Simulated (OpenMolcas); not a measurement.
# Ir⁺: CASSCF and CASPT2 terms and fine-structure levels

Which level of Ir⁺ lies lowest, and where do the others fall? The reference wave functions come first, then spin-orbit coupling, then second-order correlation under several settings.

Method: state-averaged CASSCF and CASPT2, spin-orbit coupling by RASSI with atomic mean-field integrals. Code: OpenMolcas 26.06.

**1. Starting point**

| Quantity | Value |
| --- | --- |
| Species | Ir⁺ (iridium, Z = 77, 76 electrons) |
| Basis | ANO-R3 [9s7p6d4f2g2h], 128 functions |
| Scalar Hamiltonian | X2C, finite nucleus |
| Inactive shells | 1s 2s 2p 3s 3p 3d 4s 4p 4d 4f 5s 5p |
| Active space | 8 electrons in 6 orbitals (5d 6s) |
| Some configurations of this space | 5d⁶ 6s², 5d⁷ 6s, 5d⁸ |
| Orbitals | optimised for the ground-state spin in each parity, averaged over the low roots |

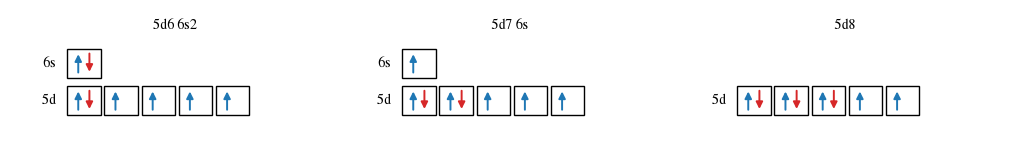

Outer shells as boxes.

Each step is its own input file, run in one work folder so that later steps find the files of earlier ones. Labels, J, g values, rates, χT and fits are worked out afterwards by a script from the matrices that RASSI stores.

**2. Basis and integrals**

Input file a.inp:

```
&GATEWAY
Coord
1

Ir 0.0 0.0 0.0
Basis=ANO-R3
Group=XYZ
NoMove
AngMom=0.0 0.0 0.0
AMFI
&SEWARD
```

Command:

```sh
> OMP_NUM_THREADS=1 MOLCAS_MEM=2252 MOLCAS_PROJECT=a pymolcas a.inp > a.log
```

Log:

```text
Basis set label: IR.ANO-R...9S7P6D4F2G2H.

      Electronic valence basis set:
      ------------------
      Associated Effective Charge  77.000000 au
      Associated Actual Charge     77.000000 au
      Nuclear Model: Finite nucleus - Gaussian distribution
        Gaussian exponent, Xi/bohr**(-2):  1.43981E+08

      Shell  nPrim  nBasis  Cartesian Spherical Contaminant
         s      25       9        X
         p      20       7        X
         d      15       6                 X
         f      10       4                 X
         g       4       2                 X
         h       3       2                 X
                  Relativistic X2C integrals
                  Atomic mean-field integrals
```

**3. CASSCF: quintets of even parity, 10 roots**

Input file a.inp:

```
&RASSCF
FileOrb=start.orb
Symmetry=1
Spin=5
nActEl=8 0 0
Inactive=15 19
Ras2=6 0
CIRoot=10 10 1
SDav=15
CIMx=300
Iter=120 100
PrWF=0.3
OrbListing=Nothing
MaxOrb=0
Atom
>>> COPY $Project.JobIph JOB001
```

start.orb holds the contracted functions of the basis, ordered by shell, or the orbitals of the step before.

Log, cut to the lines that bear on the results:

```text
[...]
      Number of active orbitals                  6
[...]
      Spin quantum number                      2.0
[...]
      Active orbitals                            6   0
[...]
      Number of CSFs                            15
      Number of root(s) required                10
[...]
      Convergence after  9 iterations
[...]
      Natural orbitals and occupation numbers for root  1
      sym 1:   1.087544   1.912456   1.000000   1.912456   1.087544   1.000000
      Natural orbitals and occupation numbers for root  2
      sym 1:   1.072842   1.072842   1.927158   1.927158   1.000000   1.000000
      Natural orbitals and occupation numbers for root  3
      sym 1:   1.000000   1.841161   1.158839   1.841161   1.158839   1.000000
::    RASSCF root number  1 Total energy: -17823.89781772
::    RASSCF root number  2 Total energy: -17823.89781772
::    RASSCF root number  3 Total energy: -17823.89781772
[...]
::    RASSCF root number  7 Total energy: -17823.89781772
::    RASSCF root number  8 Total energy: -17823.84264118
::    RASSCF root number  9 Total energy: -17823.84264118
::    RASSCF root number 10 Total energy: -17823.84264118
```

**4. Reference wave functions, triplets of even parity, 105 roots**

Input file a.inp:

```
&RASSCF
FileOrb=start.orb
Symmetry=1
Spin=3
nActEl=8 0 0
Inactive=15 19
Ras2=6 0
CIRoot=105 105 1
SDav=105
CIMx=300
Iter=120 100
PrWF=0.3
OrbListing=Nothing
MaxOrb=0
Atom
CIOnly
>>> COPY $Project.JobIph JOB002
```

Log, cut to the lines that bear on the results:

```text
[...]
      Number of active orbitals                  6
[...]
      Spin quantum number                      1.0
[...]
      Active orbitals                            6   0
[...]
      Number of CSFs                           105
      Number of root(s) required               105
[...]
      Natural orbitals and occupation numbers for root  1
      sym 1:   1.122856   1.849400   1.937194   1.850337   1.123561   0.116652
      Natural orbitals and occupation numbers for root  2
      sym 1:   1.799979   1.170718   1.939394   1.802276   1.172396   0.115237
      Natural orbitals and occupation numbers for root  3
      sym 1:   1.172622   1.800186   1.174482   1.797493   1.940031   0.115186
::    RASSCF root number  1 Total energy: -17823.85992678
::    RASSCF root number  2 Total energy: -17823.85992678
::    RASSCF root number  3 Total energy: -17823.85992678
[...]
::    RASSCF root number 27 Total energy: -17823.80372536
::    RASSCF root number 28 Total energy: -17823.80372536
::    RASSCF root number 29 Total energy: -17823.80372536
::    RASSCF root number 30 Total energy: -17823.80372536
```

CIOnly: the orbitals of an earlier block are kept, and only the CI is solved.

**5. Reference wave functions, singlets of even parity, 105 roots**

Changes to a.inp since step 4:

```diff
@@ -3,3 +3,3 @@
 Symmetry=1
-Spin=3
+Spin=1
 nActEl=8 0 0
@@ -16,2 +16,2 @@
 CIOnly
->>> COPY $Project.JobIph JOB002
+>>> COPY $Project.JobIph JOB003
```

Log, cut to the lines that bear on the results:

```text
[...]
      Number of active orbitals                  6
[...]
      Spin quantum number                      0.0
[...]
      Active orbitals                            6   0
[...]
      Number of CSFs                           105
      Number of root(s) required               105
[...]
      Natural orbitals and occupation numbers for root  1
      sym 1:   1.535109   1.443125   1.779941   1.452134   1.520069   0.269622
      Natural orbitals and occupation numbers for root  2
      sym 1:   1.540464   1.442768   1.777017   1.437324   1.532359   0.270068
      Natural orbitals and occupation numbers for root  3
      sym 1:   1.529483   1.465193   1.449162   1.504410   1.782542   0.269210
::    RASSCF root number  1 Total energy: -17823.83530626
::    RASSCF root number  2 Total energy: -17823.83530626
::    RASSCF root number  3 Total energy: -17823.83530626
[...]
::    RASSCF root number 27 Total energy: -17823.76408615
::    RASSCF root number 28 Total energy: -17823.76408615
::    RASSCF root number 29 Total energy: -17823.75217171
::    RASSCF root number 30 Total energy: -17823.75217171
```

CIOnly: the orbitals of an earlier block are kept, and only the CI is solved.

**6. RASSI: spin-orbit coupling between the states**

Input file a.inp:

```
&RASSI
NrOfJobIphs=3 10 26 14
1 2 3 4 5 6 7 8 9 10
1 2 3 4 5 6 7 8 9 10 11 12 13 14 15 16 17 18 19 20 21 22 23 24 25 26
1 2 3 4 5 6 7 8 9 10 11 12 13 14
IphNames
JOB001
JOB002
JOB003
EJob
SpinOrbit
DIPRint=1.0
SOCoupling=1000.0
Subsets=2
MEES
Property=10
'ANGMOM' 1 'ANGMOM' 2 'ANGMOM' 3 'MLTPL  1' 1 'MLTPL  1' 2 'MLTPL  1' 3
'AMFI' 1 'AMFI' 2 'AMFI' 3 'MLTPL  2' 6
SOProperty=3
'ANGMOM' 1 'ANGMOM' 2 'ANGMOM' 3
```

Command:

```sh
> OMP_NUM_THREADS=1 MOLCAS_MEM=2252 MOLCAS_PROJECT=a pymolcas a.inp > a.log
```

Log, cut to the lines that bear on the results:

```text
[...]
Eigenvalues of complex Hamiltonian:
   -----------------------------------
  (Shifted by EMIN (a.u.) =     -17823.8978177205)
 SO State       Relative EMIN(au)   Rel lowest level(eV)    D:o, cm**(-1)     J-value
     1            -0.0339863768        0.0000000000              0.0000         4.5
     2            -0.0339863768        0.0000000000              0.0000         3.4
     3            -0.0339863768        0.0000000000              0.0000         4.4
     4            -0.0339863768        0.0000000000              0.0000         3.3
     5            -0.0339863768        0.0000000000              0.0000         3.2
     6            -0.0339863768        0.0000000000              0.0000         4.0
     7            -0.0339863768        0.0000000000              0.0000         3.0
     8            -0.0339863768        0.0000000000              0.0000         4.4
     9            -0.0339863768        0.0000000000              0.0000         4.6
    10            -0.0339863768        0.0000000000              0.0000         4.2
    11            -0.0339863768        0.0000000000              0.0000         4.7
[...]
```

These steps: 46 s of run time, 1 thread of Intel Xeon Platinum 8488C (Sapphire Rapids), shared host.

Spin-free terms, from the roots grouped by L:

```
configuration  term  E (cm⁻¹)
       5d⁷ 6s    ⁵F       0.0
          5d⁸    ³F      8316
       5d⁷ 6s    ³P      9335
       5d⁷ 6s    ⁵P     12110
          5d⁸    ¹D     13720
       5d⁷ 6s    ³F     15125
       5d⁷ 6s    ³G     16318
```

Levels with spin-orbit coupling, from the RASSI matrices grouped by J:

```
Configuration  Term  J  E (cm⁻¹)  Leading %
       5d⁷ 6s    ⁵F  5       0.0         93
       5d⁷ 6s    ⁵F  4      5179         90
       5d⁷ 6s    ³P  2      9581         64
       5d⁷ 6s    ⁵F  3      9767         96
          5d⁸    ³F  4      9932         94
       5d⁷ 6s    ⁵F  2     13072         98
       5d⁷ 6s    ⁵F  1     15162        100
       5d⁷ 6s    ³F  4     16393         72
       5d⁷ 6s    ³P  1     16496         71
```

The table of levels holds 9 of 22 computed; the rest, higher up, is left out.

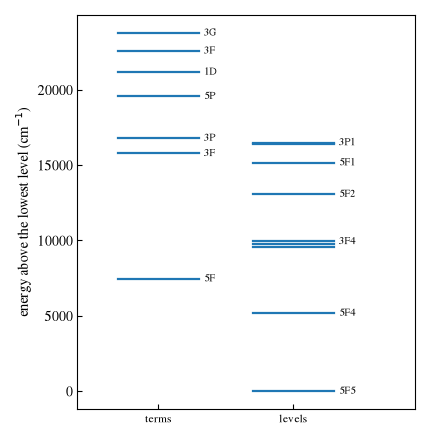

Terms (left) and the levels that spin-orbit coupling splits them into (right).

Orbitals of the lowest block:

```
shell     space  energy (hartree)  mean occupation  ⟨r²⟩ (bohr²)
   1s  inactive        -2812.5187            2.000      0.000406
   2s  inactive         -497.6280            2.000       0.00634
   2p  inactive         -433.8819            6.000       0.00529
   3s  inactive         -119.0481            2.000        0.0412
   3p  inactive         -100.0070            6.000        0.0421
   3d  inactive          -78.1830           10.000        0.0352
   4s  inactive          -26.9222            2.000         0.202
   4p  inactive          -20.5408            6.000         0.229
   4d  inactive          -12.3928           10.000         0.264
   4f  inactive           -3.3316           14.000         0.343
   5s  inactive           -4.5411            2.000          1.10
   5p  inactive           -2.7789            6.000          1.48
   5d      RAS2                              7.000          3.19
   6s      RAS2                              1.000          8.85
```

**7. CASPT2: IPEA 0, sigma2 regulariser 0.1 (closed shells correlated: none), extended multistate**

Input file a.inp:

```
>>> COPY JOB001 $Project.JobIph
&CASPT2
XMultistate=10 1 2 3 4 5 6 7 8 9 10
Frozen=15 19
IPEA=0.0
Sig2=0.1
MaxIter=60
WThr=0.0 0.3 0.05
PrWF=0.5
NoMix
>>> COPY JOB002 $Project.JobIph
&CASPT2
XMultistate=26 1 2 3 4 5 6 7 8 9 10 11 12 13 14 15 16 17 18 19 20 21 22
23 24 25 26
Frozen=15 19
IPEA=0.0
Sig2=0.1
MaxIter=60
WThr=0.0 0.3 0.05
PrWF=0.5
NoMix
>>> COPY JOB003 $Project.JobIph
&CASPT2
XMultistate=14 1 2 3 4 5 6 7 8 9 10 11 12 13 14
Frozen=15 19
IPEA=0.0
Sig2=0.1
MaxIter=60
WThr=0.0 0.3 0.05
PrWF=0.5
NoMix
```

Command:

```sh
> OMP_NUM_THREADS=1 MOLCAS_MEM=2252 MOLCAS_PROJECT=a pymolcas a.inp > a.log
```

Log:

```text
Orbital specifications:
      -----------------------

      Symmetry species                           1   2
                                                ag  au
      Frozen orbitals                           15  19
      Inactive orbitals                          0   0
      Active orbitals                            6   0
      Secondary orbitals                        36  52
      Deleted orbitals                           0   0
      Number of basis functions                 57  71
Type of calculation                        XMS-CASPT2
      Fock operator                              state-average
      IPEA shift                                 0.00
      Real shift                                 0.00
      Imaginary shift                            0.00
      Sigma^2 regularizer                        0.10
      The input orbitals will be transformed to quasi-canonical
      The input states will be rotated to diagonalize the Fock operator
Reference energy:      -17823.8978177205
      E2 (Non-variational):      -0.2148034278
      Shift correction:           0.0000000017
      E2 (Variational):          -0.2148034261
      Total energy:          -17824.1126211466
      Residual norm:              0.0000001608
      Reference weight:           0.93451
      Contributions to the CASPT2 correlation energy
      Active & Virtual Only:         -0.2148034278
      One Inactive Excited:           0.0000000000
      Two Inactive Excited:           0.0000000000
Reference energy:      -17823.8978177205
      E2 (Non-variational):      -0.2105105684
      Shift correction:           0.0000000013
      E2 (Variational):          -0.2105105671
      Total energy:          -17824.1083282876
      Residual norm:              0.0000001487
      Reference weight:           0.93616
      Contributions to the CASPT2 correlation energy
      Active & Virtual Only:         -0.2105105684
      One Inactive Excited:           0.0000000000
      Two Inactive Excited:           0.0000000000
::    XMS-CASPT2 Root  1     Total energy: -17824.10754568
::    XMS-CASPT2 Root  2     Total energy: -17824.10754201
::    XMS-CASPT2 Root  3     Total energy: -17824.10753981
::    XMS-CASPT2 Root  4     Total energy: -17824.10753373
::    XMS-CASPT2 Root  5     Total energy: -17824.10752686
::    XMS-CASPT2 Root  6     Total energy: -17824.10752206
::    XMS-CASPT2 Root  7     Total energy: -17824.10751854
::    XMS-CASPT2 Root  8     Total energy: -17824.06802165
::    XMS-CASPT2 Root  9     Total energy: -17824.06801319
::    XMS-CASPT2 Root 10     Total energy: -17824.06800309
Orbital specifications:
      -----------------------

      Symmetry species                           1   2
                                                ag  au
      Frozen orbitals                           15  19
      Inactive orbitals                          0   0
      Active orbitals                            6   0
      Secondary orbitals                        36  52
      Deleted orbitals                           0   0
      Number of basis functions                 57  71
Type of calculation                        XMS-CASPT2
      Fock operator                              state-average
      IPEA shift                                 0.00
      Real shift                                 0.00
      Imaginary shift                            0.00
      Sigma^2 regularizer                        0.10
      The input orbitals will be transformed to quasi-canonical
      The input states will be rotated to diagonalize the Fock operator
Reference energy:      -17823.8599267791
      E2 (Non-variational):      -0.2461606214
      Shift correction:           0.0000000183
      E2 (Variational):          -0.2461606032
      Total energy:          -17824.1060873822
      Residual norm:              0.0000004053
      Reference weight:           0.92249
      Contributions to the CASPT2 correlation energy
      Active & Virtual Only:         -0.2461606214
      One Inactive Excited:           0.0000000000
      Two Inactive Excited:           0.0000000000
Reference energy:      -17823.8599267791
      E2 (Non-variational):      -0.2461585773
      Shift correction:           0.0000000184
      E2 (Variational):          -0.2461585589
      Total energy:          -17824.1060853379
      Residual norm:              0.0000004058
      Reference weight:           0.92249
      Contributions to the CASPT2 correlation energy
      Active & Virtual Only:         -0.2461585773
      One Inactive Excited:           0.0000000000
      Two Inactive Excited:           0.0000000000
::    XMS-CASPT2 Root  1     Total energy: -17824.10601396
::    XMS-CASPT2 Root  2     Total energy: -17824.10599885
::    XMS-CASPT2 Root  3     Total energy: -17824.10598242
::    XMS-CASPT2 Root  4     Total energy: -17824.10596299
::    XMS-CASPT2 Root  5     Total energy: -17824.10593633
::    XMS-CASPT2 Root  6     Total energy: -17824.10591748
::    XMS-CASPT2 Root  7     Total energy: -17824.10588264
::    XMS-CASPT2 Root  8     Total energy: -17824.09359329
::    XMS-CASPT2 Root  9     Total energy: -17824.09359302
::    XMS-CASPT2 Root 10     Total energy: -17824.09359274
::    XMS-CASPT2 Root 11     Total energy: -17824.06568584
::    XMS-CASPT2 Root 12     Total energy: -17824.06564782
::    XMS-CASPT2 Root 13     Total energy: -17824.06563585
::    XMS-CASPT2 Root 14     Total energy: -17824.06561817
::    XMS-CASPT2 Root 15     Total energy: -17824.06560743
::    XMS-CASPT2 Root 16     Total energy: -17824.06560054
::    XMS-CASPT2 Root 17     Total energy: -17824.06557018
::    XMS-CASPT2 Root 18     Total energy: -17824.04655182
::    XMS-CASPT2 Root 19     Total energy: -17824.04654821
::    XMS-CASPT2 Root 20     Total energy: -17824.04654665
::    XMS-CASPT2 Root 21     Total energy: -17824.04654210
::    XMS-CASPT2 Root 22     Total energy: -17824.04653940
::    XMS-CASPT2 Root 23     Total energy: -17824.04653672
::    XMS-CASPT2 Root 24     Total energy: -17824.04653525
::    XMS-CASPT2 Root 25     Total energy: -17824.04653088
::    XMS-CASPT2 Root 26     Total energy: -17824.04652782
Orbital specifications:
      -----------------------

      Symmetry species                           1   2
                                                ag  au
      Frozen orbitals                           15  19
      Inactive orbitals                          0   0
      Active orbitals                            6   0
      Secondary orbitals                        36  52
      Deleted orbitals                           0   0
      Number of basis functions                 57  71
Type of calculation                        XMS-CASPT2
      Fock operator                              state-average
      IPEA shift                                 0.00
      Real shift                                 0.00
      Imaginary shift                            0.00
      Sigma^2 regularizer                        0.10
      The input orbitals will be transformed to quasi-canonical
      The input states will be rotated to diagonalize the Fock operator
Reference energy:      -17823.8353062586
      E2 (Non-variational):      -0.2456409417
      Shift correction:          -0.0000000072
      E2 (Variational):          -0.2456409489
      Total energy:          -17824.0809472075
      Residual norm:              0.0000002226
      Reference weight:           0.91943
      Contributions to the CASPT2 correlation energy
      Active & Virtual Only:         -0.2456409417
      One Inactive Excited:           0.0000000000
      Two Inactive Excited:           0.0000000000
Reference energy:      -17823.8353062586
      E2 (Non-variational):      -0.2456413843
      Shift correction:          -0.0000000072
      E2 (Variational):          -0.2456413916
      Total energy:          -17824.0809476501
      Residual norm:              0.0000002227
      Reference weight:           0.91943
      Contributions to the CASPT2 correlation energy
      Active & Virtual Only:         -0.2456413843
      One Inactive Excited:           0.0000000000
      Two Inactive Excited:           0.0000000000
::    XMS-CASPT2 Root  1     Total energy: -17824.08096092
::    XMS-CASPT2 Root  2     Total energy: -17824.08095429
::    XMS-CASPT2 Root  3     Total energy: -17824.08094953
::    XMS-CASPT2 Root  4     Total energy: -17824.08094257
::    XMS-CASPT2 Root  5     Total energy: -17824.08093143
::    XMS-CASPT2 Root  6     Total energy: -17824.06058231
::    XMS-CASPT2 Root  7     Total energy: -17824.06055093
::    XMS-CASPT2 Root  8     Total energy: -17824.06052864
::    XMS-CASPT2 Root  9     Total energy: -17824.06049796
::    XMS-CASPT2 Root 10     Total energy: -17824.06046414
::    XMS-CASPT2 Root 11     Total energy: -17824.06039438
::    XMS-CASPT2 Root 12     Total energy: -17824.06034531
::    XMS-CASPT2 Root 13     Total energy: -17824.06027896
::    XMS-CASPT2 Root 14     Total energy: -17824.06021755
```

This run: 12 s of run time, 1 thread of Intel Xeon Platinum 8488C (Sapphire Rapids), shared host.

XMS-CASPT2: lowest energy less the reference's lowest, -0.2097 hartree; reference weights 0.915 to 0.936.

Fine-structure levels, from the RASSI matrix with the averaged CASPT2 term energies on its diagonal:

```
Configuration  Term  J  E (cm⁻¹)  Leading %  Second
       5d⁷ 6s    ⁵F  5       0.0         91    9 ³G
          5d⁸    ³F  4      2330         97    2 ¹G
       5d⁷ 6s    ³P  2      3420         60   27 ¹D
       5d⁷ 6s    ⁵F  4      4670         75   16 ³F
       5d⁷ 6s    ⁵F  3      9410         51   44 ³F
          5d⁸    ³F  3     10050         55   39 ⁵F
          5d⁸    ³F  2     11000         34   28 ¹D
       5d⁷ 6s    ³P  1     11100         82   18 ⁵P
       5d⁷ 6s    ³F  4     11250         61   21 ⁵F
       5d⁷ 6s    ⁵F  2     13400         94    2 ³F
       5d⁷ 6s    ⁵P  3     14450        100        
       5d⁷ 6s    ³P  0     14930        100        
       5d⁷ 6s    ⁵F  1     15400        100
```

(Part 1 of 4 ends here.)
